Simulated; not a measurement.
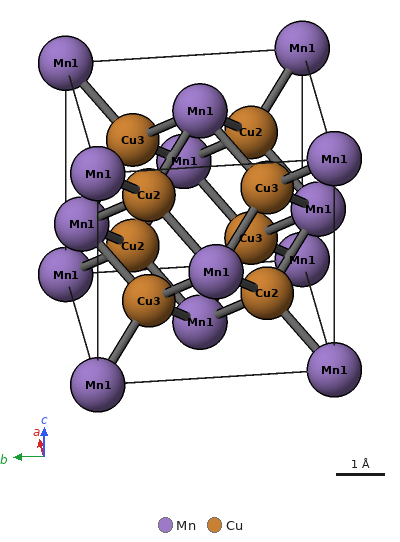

Fig. 1: The structure as given in the input (ball-and-stick view of the cell 4 times as large as that of the calculation, set on its symmetry axes, seen at an oblique angle; atoms are numbered from 1 in the order of the input). Near neighbours in the crystal (not all of them lie inside the picture): Mn has 8 Cu at 2.16 Å; Cu has 4 Mn at 2.16 Å.

Single-point calculation, with input and output: MnCu₂

System: MnCu₂ (Fm-3m, 3 atoms in the cell).
Method: DFT PBE, scalar-relativistic, plane waves, PAW, spin-polarised.

The structure was made by a generator, so it may or may not be a known phase. Figures and captions count atoms from 1; the log counts them from 0 in places.

The input
```yaml
crystal:
  lattice:
    - [0.0, 2.49704979, 2.49704979]
    - [2.49704979, 0.0, 2.49704979]
    - [2.49704979, 2.49704979, 0.0]
  atoms:
    - { symbol: Mn, position: [0.0, 0.0, 0.0], spin: 4.0 }
    - { symbol: Cu, position: [0.25, 0.25, 0.25] }
    - { symbol: Cu, position: [0.75, 0.75, 0.75] }
basis:
  ecutwfc: 420
kpoints:
  mp_grid: { grid: [6, 6, 6] }
hamiltonian:
  xc: pbe
scf:
  occupations: { method: gaussian, width: 0.1 }
  lower_state_search: "off"
output:
  forces: true
  stress: true
  eigenvalues: true
  populations: true
magnetization:
  spin_polarized: true
```

Run on 1 thread of Intel Xeon @ 2.70GHz, 189 GiB of memory available, shared host.

Launched with:
```bash
dft run input.yaml --threads 1 --pin off --max-ram 2560MiB --backend cpu --events-out ev --progress --plain --runs-dir out
```

Log
```
Engine: dft, x86_64-unknown-linux-gnu
Pseudopotentials: kind: paw
Pseudopotential: Mn, paw, valence charge 15, recommended cutoff 420 eV (normal), Mn.paw
Pseudopotential: Cu, paw, valence charge 19, recommended cutoff 420 eV (normal), Cu.paw
Functional definition: PBE
  parameter kappa = 0.804
  parameter beta = 0.06672455060314922
  exchange = pbe_x(kappa = kappa, mu = beta*pi^2/3)
  correlation = pbe_c(beta = beta)
Crystal: 3 atoms, lattice volume = 31.139 Å³
Basis set: ecut = 420 eV, 609 PW (Γ), exchange–correlation on 48×48×48 points (8 copies of the dense FFT grid, shifted against one another)
Bands: 35, of which v1, the nominal top of the filled ones, is band 27 counted from 1 (26 counted from 0)
Symmetry: 48 space group operations
Space group: Fm-3m (ITA 225), of the structure as read, at distance tolerance 3.1e-5 Å
Magnetic group: BNS 225.116 (UNI 1618), of the structure as read, at distance tolerance 3.1e-5 Å
k-points: 16 of 216
Non-local potential: Mn, projectors of the file, l = 0: 3, l = 1: 2, l = 2: 3, l = 3: 1
Non-local potential: Cu, projectors of the file, l = 0: 3, l = 1: 2, l = 2: 3, l = 3: 1
PAW form: soft (Blöchl's): semilocal exchange-correlation on the pseudo side does not see the compensation charge
PAW one-centre angular grid: Mn, 590 points (default); XC on 64 Gauss nodes
PAW one-centre angular grid: Cu, 590 points (default); XC on 64 Gauss nodes
Initial density: superposition of atomic densities (chi_scale 0.1, normalization cell)
Starting moments: Σ|m| = 4 μB on 1 of 3 sites
Initial wavefunctions: pseudopotential atomic-orbital guess
Functional: x = pbe(κ = 0.804, μ = 0.2195149727645171), c = pbe(β = 0.06672455060314922)
SCF iter   1: F=—  HF=-17151.480277 eV  |F-HF|=—  |Δ(HF+E_count)|=         —  Δρ=4.15e-1 (↑1.70e-1 ↓4.15e-1)  dr2=8.20e1  dr2_m=5.21e0  M=3.162 μB ∫|m|=3.176 μB  β_m=0.30  ethr=3.10e-3  ⟨swp⟩=5.5  Hψ=3761  notcnv=0  defer=2
preconditioner: auto → Kerker (q_TF=auto, 2.981 Å⁻¹)  [metal: Δε(μ)=0.020 eV  Ē_g=10.710 eV  σ=0.100 eV  W_gap=0.11  n_scr=14 (ndim 8)  ℏωp=35.8 eV  f_vac=0.000  D(μ)=4.85/eV (n_scr^D=64)]
spin=Collinear: Kerker preconditioning applied to the charge; magnetization (m = ρ↑ − ρ↓) channel mixes plain (no charge-response kernel on spin).
SCF iter   2: F=—  HF=-17147.343930 eV  |F-HF|=—  |Δ(HF+E_count)|=    4.14e0  Δρ=1.54e-1 (↑1.54e-1 ↓8.21e-2)  dr2=8.37e0  dr2_m=1.01e0  M=3.217 μB ∫|m|=3.298 μB  β_m=0.30  ethr=3.10e-3  ⟨swp⟩=3.9  Hψ=3113  notcnv=0  defer=70
SCF iter   3: F=—  HF=-17144.749892 eV  |F-HF|=—  |Δ(HF+E_count)|=    2.59e0  Δρ=6.52e-2 (↑6.52e-2 ↓5.51e-2)  dr2=8.02e-1  dr2_m=7.89e-1  M=3.176 μB ∫|m|=3.380 μB  β_m=0.30  ethr=3.10e-3  ⟨swp⟩=3.0  Hψ=2589  notcnv=0  defer=79
Mixer restart at iter 3: flushing history
spin-set hold released at iteration 3 (the charge has settled, or the pull on large starting moments outlasts its swing): the magnetisation degrees of freedom join the quasi-Newton model from the next iteration; the mixer history was flushed
SCF iter   4: F=—  HF=-17144.616358 eV  |F-HF|=—  |Δ(HF+E_count)|=   1.34e-1  Δρ=4.50e-2 (↑4.47e-2 ↓4.50e-2)  dr2=5.00e-1  dr2_m=4.40e-1  M=3.131 μB ∫|m|=3.349 μB  β_m=0.65  ethr=1.51e-3  ⟨swp⟩=2.2  Hψ=1586  notcnv=0  defer=75
SCF iter   5: F=—  HF=-17144.690490 eV  |F-HF|=—  |Δ(HF+E_count)|=   7.41e-2  Δρ=3.87e-2 (↑3.87e-2 ↓3.46e-2)  dr2=1.01e0  dr2_m=4.03e-2  M=2.933 μB ∫|m|=3.148 μB  β_m=0.50  ethr=9.44e-4  ⟨swp⟩=2.3  Hψ=1725  notcnv=0  defer=75
SCF iter   6: F=—  HF=-17144.578987 eV  |F-HF|=—  |Δ(HF+E_count)|=   1.12e-1  Δρ=9.60e-3 (↑9.60e-3 ↓8.59e-3)  dr2=2.30e-2  dr2_m=1.12e-2  M=2.938 μB ∫|m|=3.172 μB  β_m=0.75  ethr=9.44e-4  ⟨swp⟩=3.3  Hψ=2021  notcnv=0  defer=76
SCF iter   7: F=—  HF=-17144.616865 eV  |F-HF|=—  |Δ(HF+E_count)|=   3.79e-2  Δρ=1.13e-2 (↑9.38e-3 ↓1.13e-2)  dr2=7.71e-2  dr2_m=5.44e-4  M=2.898 μB ∫|m|=3.116 μB  β_m=0.75  ethr=4.34e-5  ⟨swp⟩=2.0  Hψ=2088  notcnv=0  defer=76
SCF iter   8: F=—  HF=-17144.594761 eV  |F-HF|=—  |Δ(HF+E_count)|=   2.21e-2  Δρ=4.04e-3 (↑1.77e-3 ↓4.04e-3)  dr2=5.23e-3  dr2_m=4.81e-4  M=2.899 μB ∫|m|=3.115 μB  β_m=0.80  ethr=4.34e-5  ⟨swp⟩=2.0  Hψ=2251  notcnv=0  defer=76
SCF iter   9: F=—  HF=-17144.596187 eV  |F-HF|=—  |Δ(HF+E_count)|=   1.43e-3  Δρ=1.45e-3 (↑6.68e-4 ↓1.45e-3)  dr2=1.09e-3  dr2_m=5.23e-5  M=2.899 μB ∫|m|=3.115 μB  β_m=0.90  ethr=9.86e-6  ⟨swp⟩=2.0  Hψ=1572  notcnv=0  defer=76
SCF iter  10: F=—  HF=-17144.596291 eV  |F-HF|=—  |Δ(HF+E_count)|=   1.04e-4  Δρ=2.54e-4 (↑2.54e-4 ↓2.52e-4)  dr2=6.56e-5  dr2_m=1.01e-6  M=2.898 μB ∫|m|=3.112 μB  β_m=0.95  ethr=2.06e-6  ⟨swp⟩=2.1  Hψ=1399  notcnv=0  defer=76
SCF iter  11: F=—  HF=-17144.596262 eV  |F-HF|=—  |Δ(HF+E_count)|=   2.94e-5  Δρ=1.00e-4 (↑6.92e-5 ↓1.00e-4)  dr2=9.96e-6  dr2_m=1.19e-7  M=2.898 μB ∫|m|=3.112 μB  β_m=0.98  ethr=1.24e-7  ⟨swp⟩=2.0  Hψ=1240  notcnv=0  defer=76
SCF iter  12: F=—  HF=-17144.596262 eV  |F-HF|=—  |Δ(HF+E_count)|=   3.29e-7  Δρ=5.82e-5 (↑5.82e-5 ↓3.44e-5)  dr2=2.46e-6  dr2_m=4.60e-8  M=2.898 μB ∫|m|=3.112 μB  β_m=0.99  ethr=1.88e-8  ⟨swp⟩=1.0  Hψ=1043  notcnv=0  defer=76
SCF iter  13: F=—  HF=-17144.596261 eV  |F-HF|=—  |Δ(HF+E_count)|=   3.46e-7  Δρ=1.91e-5 (↑8.82e-6 ↓1.91e-5)  dr2=2.16e-7  dr2_m=9.10e-9  M=2.898 μB ∫|m|=3.112 μB  β_m=0.99  ethr=4.64e-9  ⟨swp⟩=2.0  Hψ=1332  notcnv=0  defer=76
SCF iter  14: F=-17144.596261 eV  HF=-17144.596261 eV  |F-HF|=3.22e-9  |Δ(HF+E_count)|=   1.72e-8  Δρ=3.31e-6 (↑1.66e-6 ↓3.31e-6)  dr2=4.98e-9  dr2_m=7.29e-10  M=2.898 μB ∫|m|=3.112 μB  ethr=1.89e-10  ⟨swp⟩=9.4  Hψ=4390  notcnv=0
SCF 1 converged in 14 iterations: F = -17144.596261 eV  dr2 = 4.98e-9
  greatest PAW one-centre occupation: 1.002 electrons in one spin orbital (limit 2), on the Mn atom at site 0 (counted from 0), in its partial waves of l = 1
```

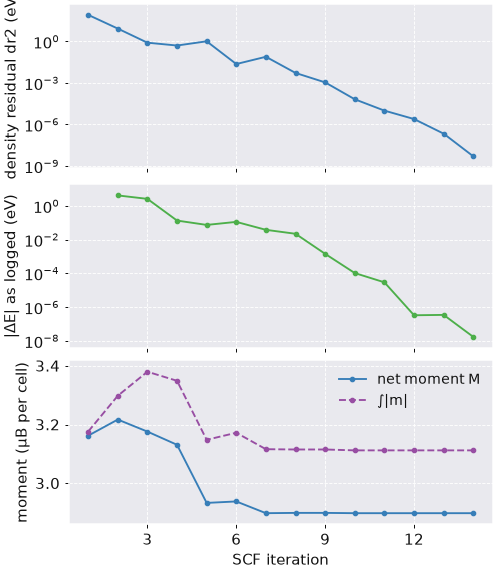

Fig. 2: Convergence of the self-consistent field: density residual dr2, size of the energy change and magnetic moment against the SCF iteration. The residual falls unevenly and jumps up by a factor of two or more 2 times on the way down. The net moment goes from 3.2 to 2.9 μB per cell.

```
SCF converged after 14 iterations
Magnetization: 2.8979 μB (27.9489 up, 25.0511 down)
Absolute magnetization: 3.1193 μB (∫|ρ↑−ρ↓|, with the PAW one-centre terms)
Spin contamination: 0.0852 ħ² per cell (⟨S²⟩ above its minimum at these occupations)
Per-site moments (μB) at R_I (Å): [(2.3728789715077077, 0.8920347779700216), (0.19548577120334096, 0.8920347779700216), (0.19548577120334149, 0.8920347779700216)]
Free energy (F): -17144.596261 eV
Harris-Foulkes:  -17144.596261 eV  (|F-HF|=3.22e-9)
Internal energy: -17144.588695 eV  (E = F + TS)
E sigma→0 (E₀):  -17144.592478 eV
Entropy (-TS):   -0.007567 eV (-2.522 meV/atom)
Fermi energy:    20.588354 eV
--- Per-component energies (eV) ---
  E_band       = -779.406168
  E_kinetic    = 923.059530
  E_local      = -9762.210085  (includes V_loc(G=0)·N_el)
  E_nonlocal   = 1016.269734
  E_hartree    = 4307.975728
  E_xc         = -300.773608
  E_vxc        = -387.489836  (∫ρ·V_xc dr)
  E_paw        = -4617.127910  (= ΣΔE_a)
  E_vpaw       = -1184.986242  (= ΣTr[D̂ρ^β])
  E_aug_tail   = 0.000607  (compensation charges beyond the density's cutoff)
  E_ewald      = -8711.782690
  E_smearing   = -0.007567  (= −TS)
  E_closure    = -0.000000  (closes the sum)
  Σ components = -17144.596261   (vs F -17144.596261, Δ=0.00e0)
--- Forces (eV/Å), atoms counted from 1 ---
  atom   1  Mn    -0.00000000     0.00000000     0.00000000
  atom   2  Cu    -0.00000000    -0.00000000     0.00000000
  atom   3  Cu    -0.00000000     0.00000000    -0.00000000
  max |Σ_I F_I| component: 1.11e-16 eV/Å
--- Stress (GPa, compression-positive) ---
       87.056566      -0.000000       0.000000
        0.000000      87.056566       0.000000
        0.000000      -0.000000      87.056566
  P = ⅓ Tr σ = 87.0566 GPa (870.566 kbar)
--- Band table (eV; the first three rows and the last of 32) ---
  k-point 0 ↑: bands = ["-93.4430", "-93.4231", "-59.7050", "-50.8313", "-50.8313", "-50.8313", "-50.7707", "-50.7707", "-50.7707", "-28.5467", "-28.5467", "-28.5467", "10.4699", "14.2168", "14.2168", "15.3344", "15.3344", "15.3344", "16.2108", "16.2108", "16.2108", "17.8192", "17.8192", "18.5808", "18.5808", "18.5808", "19.7697", "19.7697", "30.5580", "30.5580", "30.5580", "32.2699", "32.2699", "32.2699", "33.8139"]
  k-point 1 ↑: bands = ["-93.4416", "-93.4244", "-59.7057", "-50.8278", "-50.8273", "-50.8273", "-50.7748", "-50.7748", "-50.7733", "-28.5506", "-28.5467", "-28.5467", "11.0134", "14.3770", "14.3770", "15.1776", "15.3934", "15.3934", "16.1490", "16.1490", "16.5007", "17.4638", "17.4638", "17.9927", "18.9285", "18.9285", "19.6832", "19.6832", "26.6700", "29.4845", "29.4845", "31.8781", "32.8783", "32.8783", "33.9675"]
  k-point 2 ↑: bands = ["-93.4378", "-93.4279", "-59.7071", "-50.8168", "-50.8166", "-50.8166", "-50.7862", "-50.7862", "-50.7829", "-28.5583", "-28.5466", "-28.5466", "12.4954", "14.8144", "14.8144", "15.1308", "15.4570", "15.4570", "16.0690", "16.0690", "16.5581", "16.8866", "16.8866", "16.9627", "19.1365", "19.1365", "19.7866", "19.7866", "22.7898", "28.4105", "28.4105", "30.9408", "31.4156", "31.4156", "34.4358"]
  k-point 15 ↓: bands = ["-93.1512", "-93.1480", "-56.9341", "-50.5723", "-50.5618", "-50.5497", "-50.5105", "-50.4892", "-50.4859", "-25.8516", "-25.8408", "-25.8355", "14.7195", "14.7238", "14.7254", "15.6521", "15.7861", "16.2457", "16.3497", "16.6479", "17.1599", "17.2483", "18.0198", "19.7723", "19.9009", "19.9400", "22.0199", "22.1411", "22.3173", "22.4598", "23.5577", "31.6945", "32.1911", "36.1877", "37.8008"]
--- Löwdin populations: 3 sites ---
  site symbol       q [e]    m [muB]
     0     Mn     15.0361     2.6801
     1     Cu     18.7193     0.1438
     2     Cu     18.7193     0.1438
  spilling = 0.009910 (of n_electrons = 53.000000)
```

File populations.tsv
```
# site	symbol	l	j	q_up	q_dn
# orbitals = lowdin
# n_electrons = 53.000000
# spilling = 0.009910
0	Mn	0_3S	-	0.998123	0.998323
0	Mn	0_4S	-	0.373736	0.401252
0	Mn	1_3P	-	2.997303	2.996869
0	Mn	2_3D	-	4.488956	1.781539
1	Cu	0_3S	-	0.995402	0.995328
1	Cu	0_4S	-	0.532236	0.576706
1	Cu	1_3P	-	2.998255	2.997418
1	Cu	2_3D	-	4.905676	4.718318
2	Cu	0_3S	-	0.995402	0.995328
2	Cu	0_4S	-	0.532236	0.576706
2	Cu	1_3P	-	2.998255	2.997418
2	Cu	2_3D	-	4.905676	4.718318
```

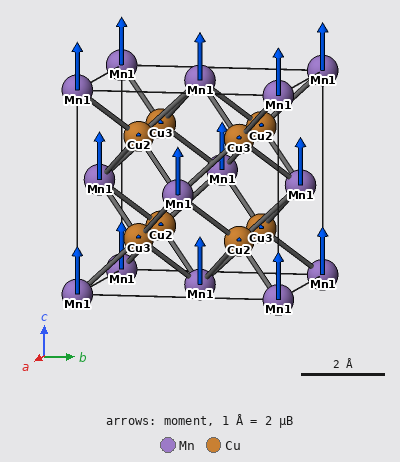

Fig. 3: Magnetic moments of the sites as blue arrows (ball-and-stick view of the cell 4 times as large as that of the calculation, set on its symmetry axes, seen slightly off an axis; atoms are numbered from 1 in the order of the input); small moments hardly show. The run is collinear, so the axis drawn is arbitrary. Site moments: Mn1 (2.37 μB); Cu2, Cu3 (0.20 μB). They are counted near the atoms and needn't add up to the moment of the cell.

Results in brief

| quantity | value |
| --- | --- |
| outcome | converged |
| space group (tolerance 0.01 Å) | Fm-3m (225) |
| electrons treated | 53 |
| free energy | −17144.5963 eV |
| Fermi energy | 20.588 eV |
| gap on the k-point mesh | none (metallic) |
| net moment of the cell | 2.90 μB |
| integrated absolute moment | 3.12 μB |
| pressure | 87.06 GPa |
| largest force (length of the vector) | under 0.001 eV/Å |
| wall time | 4.2 s |
| peak memory | 0.34 GiB |

The cell is under a pressure of 87 GPa at this level, so it is not at its equilibrium volume.
